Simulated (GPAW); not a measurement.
**PH3 (phosphine) at PBE/real-space grid (scalar-relativistic datasets)**

Wanted: the charge distribution of PH3 (phosphine). 

The calculation is run with GPAW 26.7.0.

7 further runs of the same task are left out: 2 for a known fault of the program, 3 that didn't finish, 2 set aside as unsound or not needed.

### Step 1. The molecule

The species is PH3 (4 atoms), meant as a singlet with charge 0. As SMILES, `P`. The shape is that of a PBE0-D4/def2-TZVP optimisation.

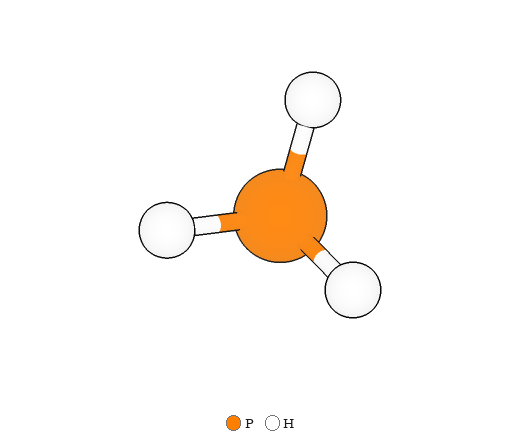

Viewed from a chosen angle; phosphorus orange, hydrogen white.

### Step 2. The charge distribution at PBE/real-space grid (scalar-relativistic datasets)

Input file run.py:

```python
import numpy as np
from ase.io.zmatrix import parse_zmatrix
from ase.units import Debye
from gpaw import GPAW

# Geometry
molecule = parse_zmatrix("""
P
H 1 1.419782
H 1 1.419768 2 93.0914
H 1 1.419738 3 93.10704 2 -93.27822
""")
molecule.center(vacuum=4.5)

# DFT calculator
calculator = GPAW(mode='fd', h=0.18, xc='PBE', maxiter=150, txt='-')
molecule.calc = calculator

energy = molecule.get_potential_energy()
print(f'Energy = {energy:.5f} eV')
forces = molecule.get_forces()
print('Forces (eV/Ang)')
for symbol, f in zip(molecule.symbols, forces):
    print(f'{symbol:2} {f[0]:9.4f} {f[1]:9.4f} {f[2]:9.4f}')
dipole = molecule.get_dipole_moment() / Debye
print(f'Dipole                  {np.linalg.norm(dipole):.3f} D')
homo, lumo = calculator.get_homo_lumo()
print(f'HOMO: {homo:.3f} eV')
print(f'LUMO = {lumo:.3f} eV')
print(f'Gap: {lumo - homo:.3f} eV')
```

Launch:

```console
$ python3 run.py
```

**Question.** What will come out? Wanted: energy as printed; dipole moment; HOMO energy; LUMO energy; HOMO–LUMO gap; largest force on an atom.

Answer, from the run:

Level: PBE/real-space grid (scalar-relativistic datasets).

| quantity | value |
| --- | --- |
| energy as printed (from the program's reference atoms) | -15.5313 eV |
| dipole moment | 0.60 D |
| HOMO energy | -6.73 eV |
| LUMO energy | -0.49 eV |
| HOMO–LUMO gap | 6.24 eV |
| largest force on an atom | 0.468 eV/Å |

In words: The largest force is 0.47 eV/Å: the shape isn't a stationary point for this species at this level. Experiment gives 0.58 D for the dipole moment (NIST CCCBDB), so the computed value is 0.02 D (3 %) too high.

**Sources of the measured values.**

NIST CCCBDB quotes, for the gas: dipole moment 0.58 D.

Cost: a run of the GPAW calculation behind this (4 atoms in its input) needed 15 s on one thread of Arm Neoverse N1. The host was shared, so the time is rough.
